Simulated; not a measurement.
# MgSiH2 (singlet): PBE, BLYP over a scan of the distance Si1–H3, 6-31G

How well do these functionals follow the top wave-function level for MgSiH2 (singlet) over a scan of the distance Si1–H3?

The runs use an electronic-structure code, Gaussian basis; 6-31G, all electrons in the functionals.

The runs, in order: PBE, BLYP, at 1.216 Å; 1.396 Å; 1.535 Å; 1.714 Å; 1.828 Å; 2.149 Å; 2.408 Å; 2.863 Å; 3.362 Å; 4.217 Å; 5.218 Å.

38 further runs of the same task are left out: 16 for a known fault of the program, 18 that didn't finish, 4 set aside as unsound or not needed. Runs told in other sessions of the task aren't counted.

### 1 What is computed

The geometry derives from a PBE0/def2-TZVP stationary point (not a proven minimum). One bond is set to the value named and the two fragments are kept rigid.

4 atoms, charge 0, spin multiplicity 1.

Atoms are counted from 1 here; the program's logs count them from 0.

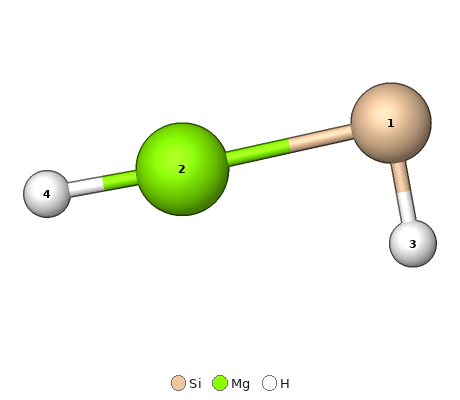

The geometry (silicon light orange, magnesium green, hydrogen white); atoms are numbered from 1 in the order of the file.

No dispersion term is added.

The geometry shown and the zero of energy belong to the point 1.535 Å. The yardstick, FCI, and other wave-function levels (R restricted, U unrestricted, valence and pair active spaces) come from earlier runs.

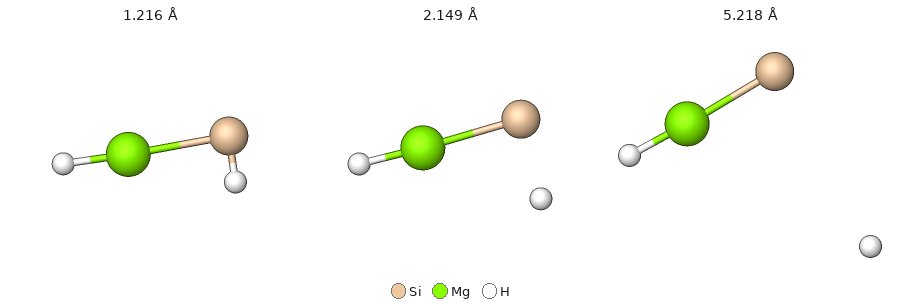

Three points of the scan; sticks are drawn by distance.

### 2 PBE, 1.216 Å

in.yaml reads:

```yaml
crystal:
  periodic: [false, false, false]
  atoms:
    - {symbol: Si, position_ang: [0.000000, -0.069900, 1.273659]}
    - {symbol: Mg, position_ang: [0.000000, 0.031877, -1.395293]}
    - {symbol: H, position_ang: [0.000000, 1.146094, 1.269776]}
    - {symbol: H, position_ang: [0.000000, 0.032959, -3.113908]}
basis:
  gaussian: {orbitals: 6-31G}
magnetization: {spin_polarized: true, initial_magnetization: 0}
hamiltonian: {xc: {name: PBE}}
output: {orbitals: {seedname: orbitals}}
```

On the command line:

```sh
$ dft run in.yaml --threads 1 --pin off --events-out ev --progress --plain --max-ram 2393MiB
```

Log:

```text
Functional definition: PBE
  name "PBE"
  cite "Perdew, Burke & Ernzerhof, Phys. Rev. Lett. 77, 3865 (1996) doi:10.1103/PhysRevLett.77.3865"
  parent pbe
  parameter kappa = 0.804
  parameter beta = 0.06672455060314922
  exchange = pbe_x(kappa = kappa, mu = beta*pi^2/3)
  correlation = pbe_c(beta = beta)
336 factors; integrals over basis functions are off by at most 1.3e-4 eV
mean field evaluation 1: about -13339.7786 eV, gradient 1.2e1 eV
mean field evaluation 2: about -13339.4684 eV, gradient 1.2e1 eV
mean field evaluation 4: about -13341.4018 eV, gradient 8.5e-1 eV
mean field evaluation 8: about -13341.4071 eV, gradient 4.3e-3 eV
mean field evaluation 16: about -13341.4330 eV, gradient 8.6e-1 eV
mean field evaluation 32: about -13340.9507 eV, gradient 2.5e0 eV
mean field evaluation 64: about -13341.3587 eV, gradient 8.3e-1 eV
mean field -13341.49946288 eV, -490.2910620678 hartree, gradient 8.5e-6 eV, S^2 0.531280; 8 other end points of the search recorded, 0 dependent functions left out
reference -13341.49950818 eV, -490.2910637324 hartree; 14, 14 occupied and 16, 16 virtual orbitals, 336 factors
Total energy: -13341.49950818 eV, -490.2910637324 hartree
```

Run time: 4.8 s. Hardware: 1 thread of Arm Neoverse V1, shared host.

From the report: ⟨S²⟩ of the determinant 0.531 (pure singlet: 0.00). The determinant of PBE (⟨S²⟩ 0.53) is far from a pure spin state, so its energy mixes those of several spin states; that is harmless only where they are near-degenerate.

### 3 PBE, 1.396 Å

in.yaml reads:

```yaml
crystal:
  periodic: [false, false, false]
  atoms:
    - {symbol: Si, position_ang: [0.000000, -0.073235, 1.273670]}
    - {symbol: Mg, position_ang: [0.000000, 0.028542, -1.395282]}
    - {symbol: H, position_ang: [0.000000, 1.322758, 1.269212]}
    - {symbol: H, position_ang: [0.000000, 0.029624, -3.113897]}
basis:
  gaussian: {orbitals: 6-31G}
magnetization: {spin_polarized: true, initial_magnetization: 0}
hamiltonian: {xc: {name: PBE}}
output: {orbitals: {seedname: orbitals}}
```

Launched as before.

Log:

```text
Functional definition: PBE
  name "PBE"
  cite "Perdew, Burke & Ernzerhof, Phys. Rev. Lett. 77, 3865 (1996) doi:10.1103/PhysRevLett.77.3865"
  parent pbe
  parameter kappa = 0.804
  parameter beta = 0.06672455060314922
  exchange = pbe_x(kappa = kappa, mu = beta*pi^2/3)
  correlation = pbe_c(beta = beta)
336 factors; integrals over basis functions are off by at most 1.8e-4 eV
mean field evaluation 1: about -13341.2171 eV, gradient 1.1e1 eV
mean field evaluation 2: about -13341.1907 eV, gradient 1.1e1 eV
mean field evaluation 4: about -13342.6193 eV, gradient 7.5e-1 eV
mean field evaluation 8: about -13342.6230 eV, gradient 4.1e-3 eV
mean field evaluation 16: about -13342.6227 eV, gradient 8.6e-1 eV
mean field evaluation 32: about -13342.6230 eV, gradient 2.1e-5 eV
mean field -13342.69942982 eV, -490.3351600393 hartree, gradient 2.0e-5 eV, S^2 0.495408; 7 other end points of the search recorded, 0 dependent functions left out
reference -13342.69947485 eV, -490.3351616942 hartree; 14, 14 occupied and 16, 16 virtual orbitals, 336 factors
Total energy: -13342.69947485 eV, -490.3351616942 hartree
```

Wall time 3.4 s (1 thread of Arm Neoverse V1, shared host).

From the report: ⟨S²⟩ of the determinant 0.495 (pure singlet: 0.00).

### 4 PBE, 1.535 Å

in.yaml reads:

```yaml
crystal:
  periodic: [false, false, false]
  atoms:
    - {symbol: Si, position_ang: [0.000000, -0.075803, 1.273678]}
    - {symbol: Mg, position_ang: [0.000000, 0.025974, -1.395274]}
    - {symbol: H, position_ang: [0.000000, 1.458820, 1.268777]}
    - {symbol: H, position_ang: [0.000000, 0.027056, -3.113889]}
basis:
  gaussian: {orbitals: 6-31G}
magnetization: {spin_polarized: true, initial_magnetization: 0}
hamiltonian: {xc: {name: PBE}}
output: {orbitals: {seedname: orbitals}}
```

Launched as before.

Log:

```text
Functional definition: PBE
  name "PBE"
  cite "Perdew, Burke & Ernzerhof, Phys. Rev. Lett. 77, 3865 (1996) doi:10.1103/PhysRevLett.77.3865"
  parent pbe
  parameter kappa = 0.804
  parameter beta = 0.06672455060314922
  exchange = pbe_x(kappa = kappa, mu = beta*pi^2/3)
  correlation = pbe_c(beta = beta)
336 factors; integrals over basis functions are off by at most 2.1e-4 eV
mean field evaluation 1: about -13341.6204 eV, gradient 1.1e1 eV
mean field evaluation 2: about -13341.7095 eV, gradient 9.7e0 eV
mean field evaluation 4: about -13342.9020 eV, gradient 7.3e-1 eV
mean field evaluation 8: about -13342.9057 eV, gradient 2.5e-3 eV
mean field evaluation 16: about -13342.9422 eV, gradient 2.7e-1 eV
mean field evaluation 32: about -13342.3702 eV, gradient 2.8e0 eV
mean field evaluation 64: about -13340.6072 eV, gradient 6.6e-1 eV
mean field -13342.97392980 eV, -490.3452477275 hartree, gradient 5.1e-5 eV, S^2 0.474318; 9 other end points of the search recorded, 0 dependent functions left out
reference -13342.97397432 eV, -490.3452493638 hartree; 14, 14 occupied and 16, 16 virtual orbitals, 336 factors
Total energy: -13342.97397432 eV, -490.3452493638 hartree
```

Wall time 4.8 s (1 thread of Arm Neoverse V1, shared host).

From the report: ⟨S²⟩ of the determinant 0.474 (pure singlet: 0.00).

### 5 PBE, 1.714 Å

in.yaml reads:

```yaml
crystal:
  periodic: [false, false, false]
  atoms:
    - {symbol: Si, position_ang: [0.000000, -0.079126, 1.273689]}
    - {symbol: Mg, position_ang: [0.000000, 0.022651, -1.395263]}
    - {symbol: H, position_ang: [0.000000, 1.634865, 1.268215]}
    - {symbol: H, position_ang: [0.000000, 0.023733, -3.113878]}
basis:
  gaussian: {orbitals: 6-31G}
magnetization: {spin_polarized: true, initial_magnetization: 0}
hamiltonian: {xc: {name: PBE}}
output: {orbitals: {seedname: orbitals}}
```

Launched as before.

Log:

```text
Functional definition: PBE
  name "PBE"
  cite "Perdew, Burke & Ernzerhof, Phys. Rev. Lett. 77, 3865 (1996) doi:10.1103/PhysRevLett.77.3865"
  parent pbe
  parameter kappa = 0.804
  parameter beta = 0.06672455060314922
  exchange = pbe_x(kappa = kappa, mu = beta*pi^2/3)
  correlation = pbe_c(beta = beta)
336 factors; integrals over basis functions are off by at most 2.2e-4 eV
mean field evaluation 1: about -13341.6692 eV, gradient 1.0e1 eV
mean field evaluation 2: about -13341.8278 eV, gradient 8.9e0 eV
mean field evaluation 4: about -13342.8459 eV, gradient 6.8e-1 eV
mean field evaluation 8: about -13342.8491 eV, gradient 7.5e-3 eV
mean field evaluation 16: about -13342.8833 eV, gradient 2.6e-1 eV
mean field evaluation 32: about -13342.2852 eV, gradient 2.9e0 eV
mean field evaluation 64: about -13342.4878 eV, gradient 4.3e-1 eV
mean field -13342.91076849 eV, -490.3429265922 hartree, gradient 2.6e-5 eV, S^2 0.455583; 11 other end points of the search recorded, 0 dependent functions left out
reference -13342.91081304 eV, -490.3429282294 hartree; 14, 14 occupied and 16, 16 virtual orbitals, 336 factors
Total energy: -13342.91081304 eV, -490.3429282294 hartree
```

Run time: 5.5 s. Hardware: 1 thread of Arm Neoverse V1, shared host.

From the report: ⟨S²⟩ of the determinant 0.456 (pure singlet: 0.00).

From 1.535 Å: +6.1 kJ/mol.

### 6 PBE, 1.828 Å

in.yaml reads:

```yaml
crystal:
  periodic: [false, false, false]
  atoms:
    - {symbol: Si, position_ang: [0.000000, -0.081238, 1.273696]}
    - {symbol: Mg, position_ang: [0.000000, 0.020539, -1.395256]}
    - {symbol: H, position_ang: [0.000000, 1.746753, 1.267858]}
    - {symbol: H, position_ang: [0.000000, 0.021621, -3.113871]}
basis:
  gaussian: {orbitals: 6-31G}
magnetization: {spin_polarized: true, initial_magnetization: 0}
hamiltonian: {xc: {name: PBE}}
output: {orbitals: {seedname: orbitals}}
```

The command is unchanged.

Log:

```text
Functional definition: PBE
  name "PBE"
  cite "Perdew, Burke & Ernzerhof, Phys. Rev. Lett. 77, 3865 (1996) doi:10.1103/PhysRevLett.77.3865"
  parent pbe
  parameter kappa = 0.804
  parameter beta = 0.06672455060314922
  exchange = pbe_x(kappa = kappa, mu = beta*pi^2/3)
  correlation = pbe_c(beta = beta)
336 factors; integrals over basis functions are off by at most 2.0e-4 eV
mean field evaluation 1: about -13341.5422 eV, gradient 9.9e0 eV
mean field evaluation 2: about -13341.6998 eV, gradient 8.6e0 eV
mean field evaluation 4: about -13342.6831 eV, gradient 3.3e-1 eV
mean field evaluation 8: about -13342.6823 eV, gradient 5.8e-3 eV
mean field evaluation 16: about -13342.7157 eV, gradient 2.5e-1 eV
mean field evaluation 32: about -13342.1054 eV, gradient 3.0e0 eV
mean field evaluation 64: about -13342.6629 eV, gradient 1.1e0 eV
mean field -13342.74151166 eV, -490.3367065183 hartree, gradient 1.9e-5 eV, S^2 0.448112; 9 other end points of the search recorded, 0 dependent functions left out
reference -13342.74155653 eV, -490.3367081675 hartree; 14, 14 occupied and 16, 16 virtual orbitals, 336 factors
Total energy: -13342.74155653 eV, -490.3367081675 hartree
```

Run time: 4.9 s. Hardware: 1 thread of Arm Neoverse V1, shared host.

From the report: ⟨S²⟩ of the determinant 0.448 (pure singlet: 0.00).

From 1.535 Å: +22.4 kJ/mol.

### 7 PBE, 2.149 Å

in.yaml reads:

```yaml
crystal:
  periodic: [false, false, false]
  atoms:
    - {symbol: Si, position_ang: [0.000000, -0.087185, 1.273715]}
    - {symbol: Mg, position_ang: [0.000000, 0.014592, -1.395237]}
    - {symbol: H, position_ang: [0.000000, 2.061804, 1.266852]}
    - {symbol: H, position_ang: [0.000000, 0.015674, -3.113852]}
basis:
  gaussian: {orbitals: 6-31G}
magnetization: {spin_polarized: true, initial_magnetization: 0}
hamiltonian: {xc: {name: PBE}}
output: {orbitals: {seedname: orbitals}}
```

Same command.

Log:

```text
Functional definition: PBE
  name "PBE"
  cite "Perdew, Burke & Ernzerhof, Phys. Rev. Lett. 77, 3865 (1996) doi:10.1103/PhysRevLett.77.3865"
  parent pbe
  parameter kappa = 0.804
  parameter beta = 0.06672455060314922
  exchange = pbe_x(kappa = kappa, mu = beta*pi^2/3)
  correlation = pbe_c(beta = beta)
336 factors; integrals over basis functions are off by at most 2.0e-4 eV
mean field evaluation 1: about -13340.8621 eV, gradient 9.8e0 eV
mean field evaluation 2: about -13340.5457 eV, gradient 1.0e1 eV
mean field evaluation 4: about -13342.0031 eV, gradient 6.2e-1 eV
mean field evaluation 8: about -13342.0061 eV, gradient 5.5e-3 eV
mean field evaluation 16: about -13342.0387 eV, gradient 2.5e-1 eV
mean field evaluation 32: about -13341.4086 eV, gradient 3.1e0 eV
mean field evaluation 64: about -13341.6317 eV, gradient 4.4e-1 eV
mean field -13342.06318700 eV, -490.3117785472 hartree, gradient 1.1e-5 eV, S^2 0.440460; 11 other end points of the search recorded, 0 dependent functions left out
reference -13342.06323193 eV, -490.3117801981 hartree; 14, 14 occupied and 16, 16 virtual orbitals, 336 factors
Total energy: -13342.06323193 eV, -490.3117801981 hartree
```

It took 5.5 s on 1 thread of Arm Neoverse V1, shared host.

From the report: ⟨S²⟩ of the determinant 0.440 (pure singlet: 0.00).

From 1.535 Å: +87.9 kJ/mol.

### 8 PBE, 2.408 Å

in.yaml reads:

```yaml
crystal:
  periodic: [false, false, false]
  atoms:
    - {symbol: Si, position_ang: [0.000000, -0.091983, 1.273730]}
    - {symbol: Mg, position_ang: [0.000000, 0.009794, -1.395222]}
    - {symbol: H, position_ang: [0.000000, 2.316005, 1.266040]}
    - {symbol: H, position_ang: [0.000000, 0.010876, -3.113837]}
basis:
  gaussian: {orbitals: 6-31G}
magnetization: {spin_polarized: true, initial_magnetization: 0}
hamiltonian: {xc: {name: PBE}}
output: {orbitals: {seedname: orbitals}}
```

Launched as before.

Log (excerpt; [...] marks lines left out):

```text
Functional definition: PBE
  name "PBE"
  cite "Perdew, Burke & Ernzerhof, Phys. Rev. Lett. 77, 3865 (1996) doi:10.1103/PhysRevLett.77.3865"
  parent pbe
[...]
336 factors; integrals over basis functions are off by at most 1.7e-4 eV
[...]
mean field -13341.47884390 eV, -490.2903043343 hartree, gradient 9.7e-6 eV, S^2 0.442907; 11 other end points of the search recorded, 0 dependent functions left out
reference -13341.47888871 eV, -490.2903059809 hartree; 14, 14 occupied and 16, 16 virtual orbitals, 336 factors
Total energy: -13341.47888871 eV, -490.2903059809 hartree
```

It took 6.5 s on 1 thread of Arm Neoverse V1, shared host.

From the report: ⟨S²⟩ of the determinant 0.443 (pure singlet: 0.00).

From 1.535 Å: +144.3 kJ/mol.

### 9 PBE, 2.863 Å

in.yaml reads:

```yaml
crystal:
  periodic: [false, false, false]
  atoms:
    - {symbol: Si, position_ang: [0.000000, -0.100413, 1.273757]}
    - {symbol: Mg, position_ang: [0.000000, 0.001364, -1.395195]}
    - {symbol: H, position_ang: [0.000000, 2.762573, 1.264614]}
    - {symbol: H, position_ang: [0.000000, 0.002446, -3.113810]}
basis:
  gaussian: {orbitals: 6-31G}
magnetization: {spin_polarized: true, initial_magnetization: 0}
hamiltonian: {xc: {name: PBE}}
output: {orbitals: {seedname: orbitals}}
```

Launched as before.

Log (excerpt; [...] marks lines left out):

```text
Functional definition: PBE
  name "PBE"
  cite "Perdew, Burke & Ernzerhof, Phys. Rev. Lett. 77, 3865 (1996) doi:10.1103/PhysRevLett.77.3865"
  parent pbe
[...]
336 factors; integrals over basis functions are off by at most 2.4e-4 eV
[...]
mean field -13340.59359227 eV, -490.2577719368 hartree, gradient 5.5e-6 eV, S^2 0.625679; 21 other end points of the search recorded, 0 dependent functions left out
reference -13340.59363700 eV, -490.2577735808 hartree; 14, 14 occupied and 16, 16 virtual orbitals, 336 factors
Total energy: -13340.59363700 eV, -490.2577735808 hartree
```

Wall time 9.5 s (1 thread of Arm Neoverse V1, shared host).

From the report: ⟨S²⟩ of the determinant 0.626 (pure singlet: 0.00). The determinant of PBE (⟨S²⟩ 0.63) is far from a pure spin state, so its energy mixes those of several spin states; that is harmless only where they are near-degenerate.

From 1.535 Å: +229.7 kJ/mol.

### 10 PBE, 3.362 Å

in.yaml reads:

```yaml
crystal:
  periodic: [false, false, false]
  atoms:
    - {symbol: Si, position_ang: [0.000000, -0.109657, 1.273786]}
    - {symbol: Mg, position_ang: [0.000000, -0.007880, -1.395166]}
    - {symbol: H, position_ang: [0.000000, 3.252326, 1.263049]}
    - {symbol: H, position_ang: [0.000000, -0.006798, -3.113781]}
basis:
  gaussian: {orbitals: 6-31G}
magnetization: {spin_polarized: true, initial_magnetization: 0}
hamiltonian: {xc: {name: PBE}}
output: {orbitals: {seedname: orbitals}}
```

Same command.

Log (excerpt; [...] marks lines left out):

```text
Functional definition: PBE
  name "PBE"
  cite "Perdew, Burke & Ernzerhof, Phys. Rev. Lett. 77, 3865 (1996) doi:10.1103/PhysRevLett.77.3865"
  parent pbe
[...]
337 factors; integrals over basis functions are off by at most 2.3e-4 eV
[...]
mean field -13340.14661010 eV, -490.2413456452 hartree, gradient 6.5e-6 eV, S^2 1.197512; 25 other end points of the search recorded, 0 dependent functions left out
reference -13340.14665693 eV, -490.2413473661 hartree; 14, 14 occupied and 16, 16 virtual orbitals, 337 factors
Total energy: -13340.14665693 eV, -490.2413473661 hartree
```

Run time: 15 s. Hardware: 1 thread of Arm Neoverse V1, shared host.

From the report: ⟨S²⟩ of the determinant 1.198 (pure singlet: 0.00). The determinant of PBE (⟨S²⟩ 1.20) is far from a pure spin state, so its energy mixes those of several spin states; that is harmless only where they are near-degenerate.

From 1.535 Å: +272.8 kJ/mol.

### 11 PBE, 4.217 Å

in.yaml reads:

```yaml
crystal:
  periodic: [false, false, false]
  atoms:
    - {symbol: Si, position_ang: [0.000000, -0.125497, 1.273837]}
    - {symbol: Mg, position_ang: [0.000000, -0.023720, -1.395115]}
    - {symbol: H, position_ang: [0.000000, 4.091482, 1.260370]}
    - {symbol: H, position_ang: [0.000000, -0.022638, -3.113730]}
basis:
  gaussian: {orbitals: 6-31G}
magnetization: {spin_polarized: true, initial_magnetization: 0}
hamiltonian: {xc: {name: PBE}}
output: {orbitals: {seedname: orbitals}}
```

Launched as before.

Log (excerpt; [...] marks lines left out):

```text
Functional definition: PBE
  name "PBE"
  cite "Perdew, Burke & Ernzerhof, Phys. Rev. Lett. 77, 3865 (1996) doi:10.1103/PhysRevLett.77.3865"
  parent pbe
[...]
337 factors; integrals over basis functions are off by at most 2.2e-4 eV
[...]
mean field -13339.98185608 eV, -490.2352910464 hartree, gradient 5.2e-6 eV, S^2 1.408349; 21 other end points of the search recorded, 0 dependent functions left out
reference -13339.98190527 eV, -490.2352928543 hartree; 14, 14 occupied and 16, 16 virtual orbitals, 337 factors
Total energy: -13339.98190527 eV, -490.2352928543 hartree
```

It took 20 s on 1 thread of Arm Neoverse V1, shared host.

From the report: ⟨S²⟩ of the determinant 1.408 (pure singlet: 0.00). The determinant of PBE (⟨S²⟩ 1.41) is far from a pure spin state, so its energy mixes those of several spin states; that is harmless only where they are near-degenerate.

From 1.535 Å: +288.7 kJ/mol.

### 12 PBE, 5.218 Å

in.yaml reads:

```yaml
crystal:
  periodic: [false, false, false]
  atoms:
    - {symbol: Si, position_ang: [0.000000, -0.144041, 1.273896]}
    - {symbol: Mg, position_ang: [0.000000, -0.042264, -1.395056]}
    - {symbol: H, position_ang: [0.000000, 5.073932, 1.257232]}
    - {symbol: H, position_ang: [0.000000, -0.041182, -3.113671]}
basis:
  gaussian: {orbitals: 6-31G}
magnetization: {spin_polarized: true, initial_magnetization: 0}
hamiltonian: {xc: {name: PBE}}
output: {orbitals: {seedname: orbitals}}
```

The command is unchanged.

Log (excerpt; [...] marks lines left out):

```text
Functional definition: PBE
  name "PBE"
  cite "Perdew, Burke & Ernzerhof, Phys. Rev. Lett. 77, 3865 (1996) doi:10.1103/PhysRevLett.77.3865"
  parent pbe
[...]
336 factors; integrals over basis functions are off by at most 2.1e-4 eV
[...]
mean field -13339.95833197 eV, -490.2344265513 hartree, gradient 7.4e-6 eV, S^2 1.423984; 17 other end points of the search recorded, 0 dependent functions left out
reference -13339.95838479 eV, -490.2344284926 hartree; 14, 14 occupied and 16, 16 virtual orbitals, 336 factors
Total energy: -13339.95838479 eV, -490.2344284926 hartree
```

Wall time 60 s (1 thread of Arm Neoverse V1, shared host).

From the report: ⟨S²⟩ of the determinant 1.424 (pure singlet: 0.00). The determinant of PBE (⟨S²⟩ 1.42) is far from a pure spin state, so its energy mixes those of several spin states; that is harmless only where they are near-degenerate.

From 1.535 Å: +291.0 kJ/mol.

### 13 BLYP, 1.216 Å

in.yaml reads:

```yaml
crystal:
  periodic: [false, false, false]
  atoms:
    - {symbol: Si, position_ang: [0.000000, -0.069900, 1.273659]}
    - {symbol: Mg, position_ang: [0.000000, 0.031877, -1.395293]}
    - {symbol: H, position_ang: [0.000000, 1.146094, 1.269776]}
    - {symbol: H, position_ang: [0.000000, 0.032959, -3.113908]}
basis:
  gaussian: {orbitals: 6-31G}
magnetization: {spin_polarized: true, initial_magnetization: 0}
hamiltonian: {xc: {name: BLYP}}
```

Same command.

Log (excerpt; [...] marks lines left out):

```text
Functional definition: BLYP
  name "BLYP"
  cite "Becke, Phys. Rev. A 38, 3098 (1988) doi:10.1103/PhysRevA.38.3098"
  cite "Lee, Yang & Parr, Phys. Rev. B 37, 785 (1988) doi:10.1103/PhysRevB.37.785"
[...]
336 factors; integrals over basis functions are off by at most 1.3e-4 eV
[...]
mean field -13349.19503249 eV, -490.5738690346 hartree, gradient 1.1e-5 eV, S^2 0.425952; 10 other end points of the search recorded, 0 dependent functions left out
reference -13349.19534454 eV, -490.5738805024 hartree; 14, 14 occupied and 16, 16 virtual orbitals, 336 factors
Total energy: -13349.19534454 eV, -490.5738805024 hartree
```

It took 4.9 s on 1 thread of Arm Neoverse V1, shared host.

From the report: ⟨S²⟩ of the determinant 0.426 (pure singlet: 0.00).

### 14 BLYP, 1.396 Å

in.yaml reads:

```yaml
crystal:
  periodic: [false, false, false]
  atoms:
    - {symbol: Si, position_ang: [0.000000, -0.073235, 1.273670]}
    - {symbol: Mg, position_ang: [0.000000, 0.028542, -1.395282]}
    - {symbol: H, position_ang: [0.000000, 1.322758, 1.269212]}
    - {symbol: H, position_ang: [0.000000, 0.029624, -3.113897]}
basis:
  gaussian: {orbitals: 6-31G}
magnetization: {spin_polarized: true, initial_magnetization: 0}
hamiltonian: {xc: {name: BLYP}}
```

Launched as before.

Log (excerpt; [...] marks lines left out):

```text
Functional definition: BLYP
  name "BLYP"
  cite "Becke, Phys. Rev. A 38, 3098 (1988) doi:10.1103/PhysRevA.38.3098"
  cite "Lee, Yang & Parr, Phys. Rev. B 37, 785 (1988) doi:10.1103/PhysRevB.37.785"
[...]
336 factors; integrals over basis functions are off by at most 1.8e-4 eV
[...]
mean field -13350.37458838 eV, -490.6172169142 hartree, gradient 8.3e-6 eV, S^2 0.383801; 11 other end points of the search recorded, 0 dependent functions left out
reference -13350.37490158 eV, -490.6172284241 hartree; 14, 14 occupied and 16, 16 virtual orbitals, 336 factors
Total energy: -13350.37490158 eV, -490.6172284241 hartree
```

It took 4.6 s on 1 thread of Arm Neoverse V1, shared host.

From the report: ⟨S²⟩ of the determinant 0.384 (pure singlet: 0.00).

[end of part 1 of 2]
